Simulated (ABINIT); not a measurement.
# Band structure of GeS₂

GeS₂ in the tetragonal space group P4₂/nmc; a = 3.487 Å and c = 11.380 Å. The bands below were computed with LDA in ABINIT (a plane-wave cutoff of 1524 eV). Dots are the computed points. Zero is the top of the valence band.

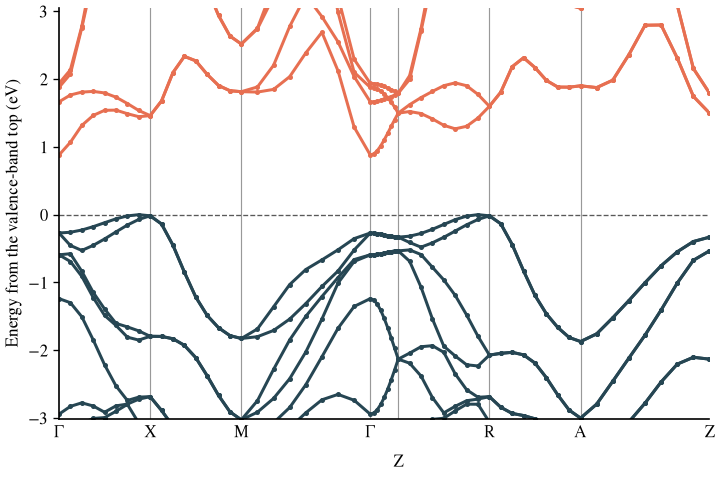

**Where on the path does the valence band peak?** Between R and Z (about 12 % of the way from R).

**Where does the lowest empty state lie?** At Γ.

**Is the gap on this path direct, and how large is it?** Indirect, 0.88 eV; the smallest vertical gap is 1.15 eV.

Gaps from LDA tend to fall short of measured ones, often by a third or more. The run leaves out spin–orbit coupling, which splits some of these bands by up to a few tenths of an eV. The structure is taken as given: this run doesn't tell whether it is the form that the compound takes at room conditions.

Wall times in the study that this comes from, which may hold more runs than are used here (ABINIT, LDA, GeS2, 6 atoms, cutoff 56 Ha), all on 4 MPI ranks of Arm Neoverse V2, shared host:

| run | k-mesh | wall time |
| --- | --- | --- |
| SCF | 6×6×2 | 2.5 min |
| bands | – | 6.1 min |

Each time is that of one step. Some steps read the files of earlier runs, which need not all be listed here.
